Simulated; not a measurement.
# AlGaN2: symmetry broken, then relaxed, part 2 of 4

The task, for AlGaN2: disturb the structure and relax it again.

DFT LDA, scalar-relativistic, plane waves, PAW.

**5. Relaxing from there**

The input, input.yaml:

```yaml
crystal:
  lattice:
    - [-3.1194020531, 0.0, 0.0]
    - [0.0, 0.0, -5.0520926778]
    - [0.0, -5.4029628452, 0.0]
  atoms:
    - { symbol: Al, position: [-0.0019252193, -0.0058491359, -0.0004443238] }
    - { symbol: Al, position: [0.5001936052, -0.0001330767, 0.5060910653] }
    - { symbol: Ga, position: [0.9956966073, 0.5000257173, 0.3299510852] }
    - { symbol: Ga, position: [0.5010818331, 0.5065623326, 0.8369386826] }
    - { symbol: "N", position: [0.999491676, 0.8907581774, 0.3311367067] }
    - { symbol: "N", position: [0.5034977666, 0.8856497859, 0.8373162228] }
    - { symbol: "N", position: [0.0068597093, 0.3742035348, -0.001152076] }
    - { symbol: "N", position: [0.4951040219, 0.3759826445, 0.4934959704] }
basis:
  ecutwfc: 420
kpoints:
  mp_grid: { grid: [8, 4, 4] }
hamiltonian:
  xc: lda
scf:
  occupations: { method: gaussian, width: 0.05 }
output:
  forces: true
  stress: true
  eigenvalues: true
  write_density: true
  write_potential: true
  elf: true
  volumetric_format: npy
relax:
  adjacent_minimum: "off"
  f_tol: 0.01
  max_steps: 80
  cell: { stress_tol: 0.1 }
```

Started as:

```console
$ dft run input.yaml --threads 1 --pin off --max-ram 2560MiB --backend cpu --events-out ev --progress --plain --runs-dir out
```

Log:

```text
Warning: RAYON_NUM_THREADS=1 ignored (pool sized by the plan → 1); use --threads N
Engine: dft, x86_64-unknown-linux-gnu
Pseudopotentials: kind: paw
Pseudopotential: Al, paw, valence charge 3, recommended cutoff 420 eV (normal), Al.paw
Pseudopotential: Ga, paw, valence charge 13, recommended cutoff 420 eV (normal), Ga.paw
Pseudopotential: N, paw, valence charge 5, recommended cutoff 420 eV (normal), N.paw
Functional definition: SPW92
  exchange = slater_x
  correlation = pw_c
Crystal: 8 atoms, lattice volume = 85.148 Å³
Basis set: ecut = 420 eV, 1681 PW (Γ)
Bands: 34, of which v1, the nominal top of the filled ones, is band 26 counted from 1 (25 counted from 0)
Symmetry: 1 space group operations
Space group: P1 (ITA 1), of the structure as read, at distance tolerance 4.4e-5 Å
k-points: 68 of 128 (time reversal used)
Non-local potential: Al, projectors of the file, l = 0: 2, l = 1: 2, l = 2: 1
Non-local potential: Ga, projectors of the file, l = 0: 2, l = 1: 2, l = 2: 3, l = 3: 1
Non-local potential: N, projectors of the file, l = 0: 2, l = 1: 2, l = 2: 1
PAW form: soft (Blöchl's): semilocal exchange-correlation on the pseudo side does not see the compensation charge
PAW frozen core: Al, regenerated for the run's functional, and the local potential with it (the file was generated under x = pbe(κ = 0.804, μ = 0.2195149727645171), c = pbe(β = 0.06672455060314922))
PAW frozen core: Ga, regenerated for the run's functional, and the local potential with it (the file was generated under x = pbe(κ = 0.804, μ = 0.2195149727645171), c = pbe(β = 0.06672455060314922))
PAW frozen core: N, regenerated for the run's functional, and the local potential with it (the file was generated under x = pbe(κ = 0.804, μ = 0.2195149727645171), c = pbe(β = 0.06672455060314922))
PAW one-centre angular grid: Al, 110 points (default); XC on 64 Gauss nodes
PAW one-centre angular grid: Ga, 590 points (default); XC on 64 Gauss nodes
PAW one-centre angular grid: N, 110 points (default); XC on 64 Gauss nodes
Initial density: superposition of atomic densities (neutral atoms: chi_scale 0, normalization atom), corrected by the library's trained network
Initial wavefunctions: pseudopotential atomic-orbital guess
Functional: x = slater, c = lda
SCF iter   1: F=—  HF=-9943.804154 eV  |F-HF|=—  |Δ(HF+E_count)|=         —  Δρ=1.17e-2  dr2=1.22e-1  ethr=1.77e-3  ⟨swp⟩=6.3  Hψ=10264  notcnv=0  defer=6
preconditioner: auto → Resta (q_TF=auto, 2.513 Å⁻¹)  ε∞=4.4  [insulator: Δε(μ)=2.962 eV  Ē_g=15.693 eV  σ=0.050 eV  W_gap=1.00  n_scr=22 (ndim 8)  ℏωp=29.0 eV  f_vac=0.000  D(μ)=0.00/eV (n_scr^D=0)  ε∞_Penn≈4.4]
SCF iter   2: F=—  HF=-9943.769208 eV  |F-HF|=—  |Δ(HF+E_count)|=   3.49e-2  Δρ=3.55e-3  dr2=7.40e-3  ethr=2.34e-4  ⟨swp⟩=2.3  Hψ=4031  notcnv=0  defer=207
SCF iter   3: F=—  HF=-9943.766961 eV  |F-HF|=—  |Δ(HF+E_count)|=   2.25e-3  Δρ=1.57e-3  dr2=1.69e-3  ethr=1.42e-5  ⟨swp⟩=1.0  Hψ=2116  notcnv=0  defer=207
SCF iter   4: F=—  HF=-9943.766305 eV  |F-HF|=—  |Δ(HF+E_count)|=   6.56e-4  Δρ=2.31e-4  dr2=4.88e-5  ethr=3.25e-6  ⟨swp⟩=2.0  Hψ=2883  notcnv=0  defer=207
SCF iter   5: F=—  HF=-9943.766296 eV  |F-HF|=—  |Δ(HF+E_count)|=   8.71e-6  Δρ=1.30e-4  dr2=1.76e-5  ethr=9.38e-8  ⟨swp⟩=2.1  Hψ=3869  notcnv=0  defer=207
SCF iter   6: F=—  HF=-9943.766289 eV  |F-HF|=—  |Δ(HF+E_count)|=   7.15e-6  Δρ=2.83e-5  dr2=6.01e-7  ethr=3.38e-8  ⟨swp⟩=2.0  Hψ=3833  notcnv=0  defer=207
SCF iter   7: F=—  HF=-9943.766289 eV  |F-HF|=—  |Δ(HF+E_count)|=   1.33e-7  Δρ=1.57e-5  dr2=1.74e-7  ethr=1.92e-10  ⟨swp⟩=13.1  Hψ=18936  notcnv=0
SCF iter   8: F=-9943.766289 eV  HF=-9943.766289 eV  |F-HF|=2.33e-9  |Δ(HF+E_count)|=   9.05e-8  Δρ=3.15e-6  dr2=7.42e-9  ethr=1.92e-10  ⟨swp⟩=8.1  Hψ=14097  notcnv=0
SCF 1 converged in 8 iterations: F = -9943.766289 eV  dr2 = 7.42e-9
relax step   1: F+E_penalty+E_count = -9943.76628891 eV  Δ(F+E_penalty+E_count) = +0.000e0 eV  max|allowed force component| = 8.872e-1 eV/Å  Δτ_max = 0.0000 Å  P = +0.221 GPa  Ω = 85.148 Å³  (8 SCF iters, dr2 threshold 1.00e-7 eV, accepted)
Crystal: 8 atoms, lattice volume = 85.158 Å³
Initial density: handed on by an earlier stage of this run
Initial wavefunctions: those handed on with the density
iter 1 solved again at ethr=1.89e-5 eV; its pass at ethr=3.10e-3 eV (dr2=9.85e-3 eV) is discarded
SCF iter   1: F=—  HF=-9943.825425 eV  |F-HF|=—  |Δ(HF+E_count)|=         —  Δρ=3.95e-3  dr2=1.03e-2  ethr=1.89e-5  ⟨swp⟩=1.4  Hψ=9450  notcnv=0
preconditioner: auto → Resta (q_TF=auto, 2.513 Å⁻¹)  ε∞=4.4  [insulator: Δε(μ)=3.061 eV  Ē_g=15.715 eV  σ=0.050 eV  W_gap=1.00  n_scr=22 (ndim 8)  ℏωp=29.0 eV  f_vac=0.000  D(μ)=0.00/eV (n_scr^D=0)  ε∞_Penn≈4.4]
SCF iter   2: F=—  HF=-9943.822621 eV  |F-HF|=—  |Δ(HF+E_count)|=   2.80e-3  Δρ=1.79e-3  dr2=2.37e-3  ethr=1.89e-5  ⟨swp⟩=2.4  Hψ=3194  notcnv=0
SCF iter   3: F=—  HF=-9943.821912 eV  |F-HF|=—  |Δ(HF+E_count)|=   7.09e-4  Δρ=6.51e-4  dr2=3.40e-4  ethr=4.56e-6  ⟨swp⟩=2.5  Hψ=3527  notcnv=0
SCF iter   4: F=—  HF=-9943.821819 eV  |F-HF|=—  |Δ(HF+E_count)|=   9.34e-5  Δρ=1.55e-4  dr2=3.66e-5  ethr=6.53e-7  ⟨swp⟩=2.2  Hψ=3360  notcnv=0
SCF iter   5: F=—  HF=-9943.821809 eV  |F-HF|=—  |Δ(HF+E_count)|=   1.01e-5  Δρ=7.05e-5  dr2=4.07e-6  ethr=7.04e-8  ⟨swp⟩=2.0  Hψ=4006  notcnv=0
SCF iter   6: F=-9943.821805 eV  HF=-9943.821805 eV  |F-HF|=1.34e-7  |Δ(HF+E_count)|=   3.12e-6  Δρ=2.21e-5  dr2=4.11e-7  ethr=1.54e-9  ⟨swp⟩=10.4  Hψ=19855  notcnv=0
SCF 2 converged in 6 iterations: F = -9943.821805 eV  dr2 = 4.11e-7
relax step   2: F+E_penalty+E_count = -9943.82180525 eV  Δ(F+E_penalty+E_count) = -5.552e-2 eV  max|allowed force component| = 4.358e-1 eV/Å  Δτ_max = 0.0255 Å  P = +0.058 GPa  Ω = 85.158 Å³  energy of the carried Pulay correction = -4.230e-5 eV  (6 SCF iters, dr2 threshold 8.00e-7 eV, accepted)
Crystal: 8 atoms, lattice volume = 85.174 Å³
iter 1 solved again at ethr=1.76e-5 eV; its pass at ethr=3.10e-3 eV (dr2=9.16e-3 eV) is discarded
SCF iter   1: F=—  HF=-9943.847007 eV  |F-HF|=—  |Δ(HF+E_count)|=         —  Δρ=4.16e-3  dr2=9.63e-3  ethr=1.76e-5  ⟨swp⟩=1.5  Hψ=9290  notcnv=0
preconditioner: auto → Resta (q_TF=auto, 2.513 Å⁻¹)  ε∞=4.4  [insulator: Δε(μ)=3.083 eV  Ē_g=15.716 eV  σ=0.050 eV  W_gap=1.00  n_scr=22 (ndim 8)  ℏωp=29.0 eV  f_vac=0.000  D(μ)=0.00/eV (n_scr^D=0)  ε∞_Penn≈4.4]
SCF iter   2: F=—  HF=-9943.844058 eV  |F-HF|=—  |Δ(HF+E_count)|=   2.95e-3  Δρ=1.93e-3  dr2=2.04e-3  ethr=1.76e-5  ⟨swp⟩=2.1  Hψ=3890  notcnv=0
SCF iter   3: F=—  HF=-9943.843422 eV  |F-HF|=—  |Δ(HF+E_count)|=   6.35e-4  Δρ=4.97e-4  dr2=1.83e-4  ethr=3.93e-6  ⟨swp⟩=2.0  Hψ=3817  notcnv=0
SCF iter   4: F=—  HF=-9943.843389 eV  |F-HF|=—  |Δ(HF+E_count)|=   3.37e-5  Δρ=1.42e-4  dr2=2.21e-5  ethr=3.52e-7  ⟨swp⟩=2.5  Hψ=3994  notcnv=0
SCF iter   5: F=—  HF=-9943.843386 eV  |F-HF|=—  |Δ(HF+E_count)|=   2.85e-6  Δρ=5.36e-5  dr2=2.67e-6  ethr=4.25e-8  ⟨swp⟩=2.1  Hψ=3907  notcnv=0
SCF iter   6: F=-9943.843384 eV  HF=-9943.843384 eV  |F-HF|=1.15e-7  |Δ(HF+E_count)|=   1.72e-6  Δρ=1.52e-5  dr2=2.73e-7  ethr=1.54e-9  ⟨swp⟩=10.2  Hψ=19619  notcnv=0
SCF 3 converged in 6 iterations: F = -9943.843384 eV  dr2 = 2.73e-7
relax step   3: F+E_penalty+E_count = -9943.84338403 eV  Δ(F+E_penalty+E_count) = -2.158e-2 eV  max|allowed force component| = 1.349e-2 eV/Å  Δτ_max = 0.0208 Å  P = -0.069 GPa  Ω = 85.174 Å³  energy of the carried Pulay correction = -1.060e-4 eV  (6 SCF iters, dr2 threshold 8.00e-7 eV, accepted)
Crystal: 8 atoms, lattice volume = 85.122 Å³
iter 1 solved again at ethr=1.03e-7 eV; its pass at ethr=3.10e-3 eV (dr2=5.35e-5 eV) is discarded
SCF iter   1: F=—  HF=-9943.843635 eV  |F-HF|=—  |Δ(HF+E_count)|=         —  Δρ=3.45e-4  dr2=5.52e-5  ethr=1.03e-7  ⟨swp⟩=2.1  Hψ=10521  notcnv=0
preconditioner: auto → Resta (q_TF=auto, 2.513 Å⁻¹)  ε∞=4.4  [insulator: Δε(μ)=3.093 eV  Ē_g=15.725 eV  σ=0.050 eV  W_gap=1.00  n_scr=22 (ndim 8)  ℏωp=29.0 eV  f_vac=0.000  D(μ)=0.00/eV (n_scr^D=0)  ε∞_Penn≈4.4]
SCF iter   2: F=—  HF=-9943.843619 eV  |F-HF|=—  |Δ(HF+E_count)|=   1.60e-5  Δρ=1.46e-4  dr2=7.87e-6  ethr=1.03e-7  ⟨swp⟩=2.0  Hψ=3108  notcnv=0
SCF iter   3: F=—  HF=-9943.843617 eV  |F-HF|=—  |Δ(HF+E_count)|=   2.33e-6  Δρ=4.95e-5  dr2=1.39e-6  ethr=1.51e-8  ⟨swp⟩=2.0  Hψ=4070  notcnv=0
SCF iter   4: F=—  HF=-9943.843616 eV  |F-HF|=—  |Δ(HF+E_count)|=   2.90e-7  Δρ=1.02e-5  dr2=1.25e-7  ethr=2.66e-9  ⟨swp⟩=3.0  Hψ=4235  notcnv=0
SCF iter   5: F=-9943.843616 eV  HF=-9943.843616 eV  |F-HF|=3.12e-8  |Δ(HF+E_count)|=   2.32e-8  Δρ=6.57e-6  dr2=3.12e-8  ethr=1.51e-10  ⟨swp⟩=7.5  Hψ=12470  notcnv=0
SCF 4 converged in 5 iterations: F = -9943.843616 eV  dr2 = 3.12e-8
relax step   4: F+E_penalty+E_count = -9943.84361642 eV  Δ(F+E_penalty+E_count) = -2.324e-4 eV  max|allowed force component| = 1.523e-2 eV/Å  Δτ_max = 0.0016 Å  P = +0.062 GPa  Ω = 85.122 Å³  energy of the carried Pulay correction = +1.100e-4 eV  (5 SCF iters, dr2 threshold 7.86e-8 eV, accepted)
Crystal: 8 atoms, lattice volume = 85.146 Å³
iter 1 solved again at ethr=2.58e-8 eV; its pass at ethr=3.10e-3 eV (dr2=1.34e-5 eV) is discarded
SCF iter   1: F=—  HF=-9943.843554 eV  |F-HF|=—  |Δ(HF+E_count)|=         —  Δρ=1.75e-4  dr2=1.37e-5  ethr=2.58e-8  ⟨swp⟩=2.9  Hψ=10236  notcnv=0
preconditioner: auto → Resta (q_TF=auto, 2.513 Å⁻¹)  ε∞=4.4  [insulator: Δε(μ)=3.086 eV  Ē_g=15.722 eV  σ=0.050 eV  W_gap=1.00  n_scr=22 (ndim 8)  ℏωp=29.0 eV  f_vac=0.000  D(μ)=0.00/eV (n_scr^D=0)  ε∞_Penn≈4.4]
SCF iter   2: F=—  HF=-9943.843550 eV  |F-HF|=—  |Δ(HF+E_count)|=   4.04e-6  Δρ=7.39e-5  dr2=1.94e-6  ethr=2.58e-8  ⟨swp⟩=2.0  Hψ=3122  notcnv=0
SCF iter   3: F=—  HF=-9943.843550 eV  |F-HF|=—  |Δ(HF+E_count)|=   5.85e-7  Δρ=2.40e-5  dr2=3.11e-7  ethr=3.73e-9  ⟨swp⟩=2.0  Hψ=4068  notcnv=0
SCF iter   4: F=-9943.843550 eV  HF=-9943.843550 eV  |F-HF|=2.18e-8  |Δ(HF+E_count)|=   5.69e-8  Δρ=4.94e-6  dr2=3.18e-8  ethr=6.70e-11  ⟨swp⟩=5.2  Hψ=13455  notcnv=0
SCF 5 converged in 4 iterations: F = -9943.843550 eV  dr2 = 3.18e-8
relax step   5: F+E_penalty+E_count = -9943.84354954 eV  Δ(F+E_penalty+E_count) = +6.688e-5 eV  max|allowed force component| = 2.898e-4 eV/Å  Δτ_max = 0.0008 Å  P = +0.000 GPa  Ω = 85.146 Å³  energy of the carried Pulay correction = +9.523e-6 eV  (4 SCF iters, dr2 threshold 3.48e-8 eV, accepted)
Initial wavefunctions: pseudopotential atomic-orbital guess (no wavefunctions were taken with the density)
iter 1 solved again at ethr=4.34e-8 eV; its pass at ethr=3.10e-3 eV (dr2=2.26e-5 eV) is discarded
SCF iter   1: F=—  HF=-9943.843446 eV  |F-HF|=—  |Δ(HF+E_count)|=         —  Δρ=5.81e-6  dr2=3.29e-8  ethr=4.34e-8  ⟨swp⟩=3.0  Hψ=16836  notcnv=0
preconditioner: auto → Resta (q_TF=auto, 2.513 Å⁻¹)  ε∞=4.4  [insulator: Δε(μ)=3.087 eV  Ē_g=15.722 eV  σ=0.050 eV  W_gap=1.00  n_scr=22 (ndim 8)  ℏωp=29.0 eV  f_vac=0.000  D(μ)=0.00/eV (n_scr^D=0)  ε∞_Penn≈4.4]
SCF iter   2: F=—  HF=-9943.843445 eV  |F-HF|=—  |Δ(HF+E_count)|=   1.50e-6  Δρ=3.22e-6  dr2=1.02e-8  ethr=6.32e-11  ⟨swp⟩=2.2  Hψ=3807  notcnv=0
SCF iter   3: F=—  HF=-9943.843445 eV  |F-HF|=—  |Δ(HF+E_count)|=   1.88e-9  Δρ=1.35e-6  dr2=2.62e-9  ethr=1.97e-11  ⟨swp⟩=2.9  Hψ=4319  notcnv=0
SCF iter   4: F=-9943.843445 eV  HF=-9943.843445 eV  |F-HF|=8.73e-11  |Δ(HF+E_count)|=  8.95e-10  Δρ=4.03e-7  dr2=1.44e-10  ethr=1.00e-12  ⟨swp⟩=4.7  Hψ=12429  notcnv=0
SCF 6 converged in 4 iterations: F = -9943.843445 eV  dr2 = 1.44e-10
relax step   6: F+E_penalty+E_count = -9943.84344463 eV  Δ(F+E_penalty+E_count) = +1.049e-4 eV  max|allowed force component| = 2.924e-4 eV/Å  Δτ_max = 0.0000 Å  P = +0.001 GPa  Ω = 85.146 Å³  stress off target by 3.93e-3 GPa  SCF on the basis re-selected at this cell (its energy is not comparable with the rows above)  (4 SCF iters)
basis re-selected at this cell: Δ(F+E_penalty+E_count) = +1.049e-4 eV, ΔP = +0.001 GPa vs the last step (what re-selecting the basis moved, of the pressure what is left beyond the Pulay correction that the steps carried, after the strain that the cell walked since its last selection, with what the two solves' SCF thresholds leave and, on support functions, any second-order correction that the steps lacked; it is no measure of the basis error at this ecutwfc). This SCF's stress stands 3.93e-3 GPa from its target on what of the cell is left free (relax.cell.stress_tol is 1.00e-1 GPa) and its largest allowed force component is 2.92e-4 eV/Å (relax.f_tol is 1.00e-2 eV/Å): within both
SCF converged after 4 iterations
Free energy (F): -9943.843445 eV
Harris-Foulkes:  -9943.843445 eV  (|F-HF|=8.73e-11)
Internal energy: -9943.843445 eV  (E = F + TS)
E sigma→0 (E₀):  -9943.843445 eV
Fermi energy:    10.092986 eV
--- Per-component energies (eV) ---
  E_band       = 1.692415
  E_kinetic    = 815.334406
  E_local      = -5093.580849  (includes V_loc(G=0)·N_el)
  E_nonlocal   = 1070.824456
  E_hartree    = 2312.836919
  E_xc         = -458.117199
  E_vxc        = -485.197385  (∫ρ·V_xc dr)
  E_paw        = -5194.374105  (= ΣΔE_a)
  E_vpaw       = -931.361875  (= ΣTr[D̂ρ^β])
  E_aug_tail   = 0.000137  (compensation charges beyond the density's cutoff)
  E_ewald      = -3400.655778
  E_core_change = 3.888569  (= ΣΔE_core)
  E_smearing   = -0.000000  (= −TS)
  E_closure    = -0.000000  (closes the sum)
  Σ components = -9943.843445   (vs F -9943.843445, Δ=0.00e0)
--- Forces (eV/Å), atoms counted from 1 ---
  atom   1  Al     0.00005737    -0.00008604     0.00003105
  atom   2  Al     0.00004344    -0.00006216     0.00003505
  atom   3  Ga    -0.00004264     0.00013500     0.00001008
  atom   4  Ga     0.00000405     0.00008379    -0.00005034
  atom   5  N     -0.00005544     0.00005365     0.00025836
  atom   6  N     -0.00003678     0.00006934     0.00028372
  atom   7  N     -0.00000696    -0.00011485    -0.00027141
  atom   8  N      0.00003725    -0.00009062    -0.00029179
  max |Σ_I F_I| component: 1.19e-5 eV/Å
--- Stress (GPa, compression-positive) ---
        0.003932       0.000051      -0.000064
        0.000051      -0.000052      -0.000155
       -0.000064      -0.000156      -0.000564
  P = ⅓ Tr σ = 0.0011 GPa (0.011 kbar)
--- Band table (eV; the first three rows and the last of 68) ---
  k-point 0: bands = ["-7.1758", "-6.1330", "-5.8781", "-5.3797", "-4.7557", "-4.7557", "-4.6392", "-4.5947", "-4.4620", "-4.4620", "-4.4019", "-3.7291", "-3.5455", "-2.9393", "1.7546", "2.2778", "3.8016", "4.5695", "6.0121", "6.3764", "7.4131", "7.4133", "7.6559", "8.4358", "8.5494", "8.5495", "11.6360", "13.7141", "14.1901", "14.4009", "15.4359", "18.3139", "18.3437", "19.0890"]
  k-point 1: bands = ["-6.9985", "-6.2224", "-5.8253", "-5.4934", "-4.7253", "-4.7240", "-4.6234", "-4.6058", "-4.4868", "-4.4630", "-4.4250", "-4.1124", "-3.4363", "-2.9296", "1.9934", "2.8627", "3.7988", "4.4890", "6.1924", "6.4965", "7.0557", "7.1752", "7.4852", "7.7753", "8.3412", "8.4078", "12.5433", "14.0065", "14.6318", "14.9440", "15.5276", "17.6398", "18.0868", "18.2529"]
  k-point 2: bands = ["-6.5697", "-6.5697", "-5.6931", "-5.6930", "-4.6542", "-4.6542", "-4.6169", "-4.6169", "-4.4861", "-4.4861", "-4.4564", "-4.4564", "-3.1664", "-3.1664", "2.6615", "2.6615", "4.6635", "4.6635", "5.8360", "5.8360", "6.6565", "6.6565", "7.8904", "7.8905", "8.0799", "8.0799", "13.7756", "13.7756", "15.2733", "15.2733", "16.4502", "16.4502", "17.5513", "17.5513"]
  k-point 67: bands = ["-6.1061", "-6.1061", "-5.2357", "-5.2357", "-4.6497", "-4.6497", "-4.5969", "-4.5969", "-4.4024", "-4.4024", "-3.8171", "-3.8171", "-2.9966", "-2.9966", "1.7730", "1.7731", "2.6996", "2.6996", "6.5452", "6.5452", "6.6374", "6.6374", "6.8731", "6.8732", "7.0841", "7.0841", "13.0665", "13.0665", "13.6300", "13.6300", "16.3702", "16.3702", "17.5691", "17.5691"]
--- Relaxed structure (5 steps of the walk, 5 accepted, 1 SCFs on fresh bases) ---
  F+E_penalty+E_count = -9943.84344463 eV   max|allowed force component| = 2.924e-4 eV/Å   (the final SCF, on the basis selected at the relaxed cell)
  cell:  # Å, volume = 85.1457 Å³
    - [-3.119186535113224, 2.7623622669650565e-6, -6.247610967337732e-7]
    - [-1.0118448691300545e-6, 1.847815534696764e-5, -5.052734515995005]
    - [4.784551795291195e-6, -5.402504089391528, 1.9761471761237584e-5]
  atoms:
    - { symbol: Al, position: [1.2995043181396203e-6, 0.0005023913316183665, -7.587734637780691e-7] }
    - { symbol: Al, position: [0.5000003111333268, 0.0005023348970693635, 0.4999994576679955] }
    - { symbol: Ga, position: [0.9999988805442964, 0.5028158753933122, 0.3333342842004917] }
    - { symbol: Ga, position: [0.5000000088298324, 0.5028151539873701, 0.8333338901328211] }
    - { symbol: N, position: [0.9999988733335179, 0.8871351797916186, 0.333334755500732] }
    - { symbol: N, position: [0.4999999093909534, 0.8871352045414921, 0.833334835098503] }
    - { symbol: N, position: [4.0288738915744557e-7, 0.37314705347169214, -1.5578851405590642e-6] }
    - { symbol: N, position: [0.5000003144763651, 0.3731467864858266, 0.49999842725806093] }
```

Run time: 3.8 min. Hardware: 1 thread of Intel Xeon at 2.50GHz (Skylake/Cascade Lake), shared host; peak memory 0.45 GiB.

The steps of the relaxation:

| step | E - E(step 1) (eV/cell) | largest force component (eV/Å) | pressure (GPa) | volume (Å³) |
| --- | --- | --- | --- | --- |
| 1 | 0.0000 | 0.8872 | 0.22 | 85.15 |
| 2 | -0.0555 | 0.4358 | 0.06 | 85.16 |
| 3 | -0.0771 | 0.0135 | -0.07 | 85.17 |
| 4 | -0.0773 | 0.0152 | 0.06 | 85.12 |
| 5 | -0.0773 | 0.0003 | 0.00 | 85.15 |
| 6 | -0.0772 | 0.0003 | 0.00 | 85.15 |

Step 1 is the start. Step 6 repeats the geometry before it on a plane-wave basis chosen anew for that cell, so its energy need not be comparable with the rows above.

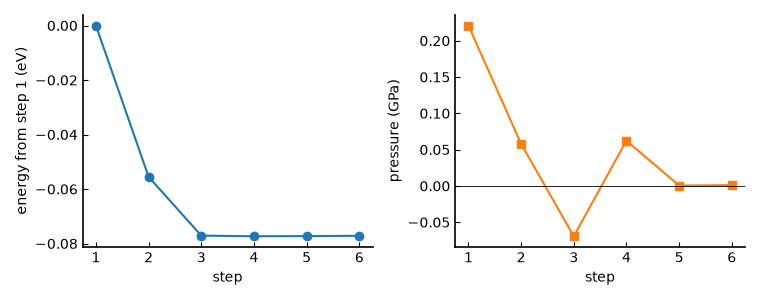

Energy and pressure along the relaxation.

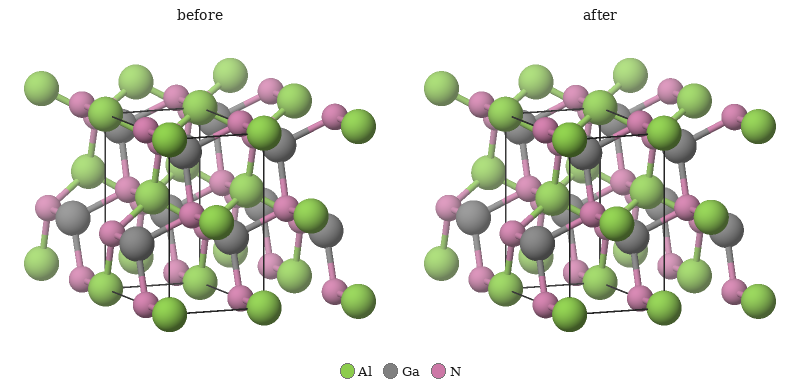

Before and after, at one scale. The change is too small to see at this scale.

|  | before | after | change |
| --- | --- | --- | --- |
| a (Å) | 3.119 | 3.119 | 0.0 % |
| b (Å) | 5.052 | 5.053 | 0.0 % |
| c (Å) | 5.403 | 5.403 | 0.0 % |
| volume (Å³/atom) | 10.64 | 10.64 | 0.0 % |
| shortest distance (Å) | 1.857 | 1.883 | +1.4 % |
| space group (0.01 Å) | P1 | P3m1 | changed |

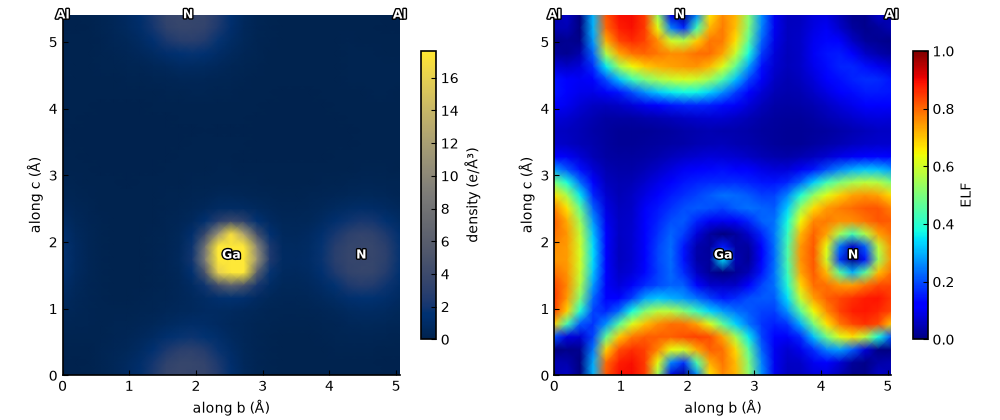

Density (left) and ELF (right) in a lattice plane of the grid's cell (edges 5.05 and 5.40 Å, at 0.000 of the third edge), which holds Al and Ga and N. Only atoms in the plane are labelled; the density scale stops at 17.64 e/Å³. Both are smooth fields of the valence electrons: close to the nuclei they are not physical.

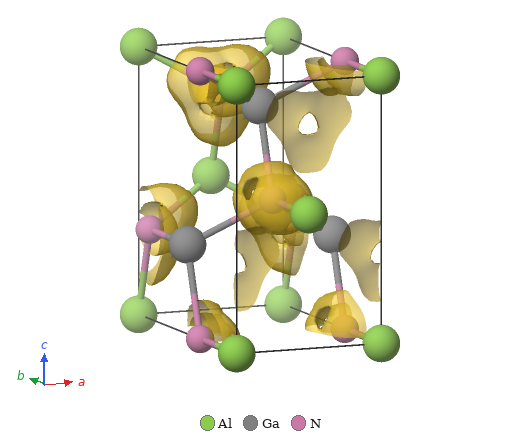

Surface of ELF = 0.78, drawn in one cell.

The highest ELF values outside the cores: 0.90 on the N–Al line, 0.7 Å from N; 0.84 on the N–Ga line, 0.6 Å from N; 0.82 in the shell around N, 0.6 Å from N.

(Continued in part 3 of 4.)
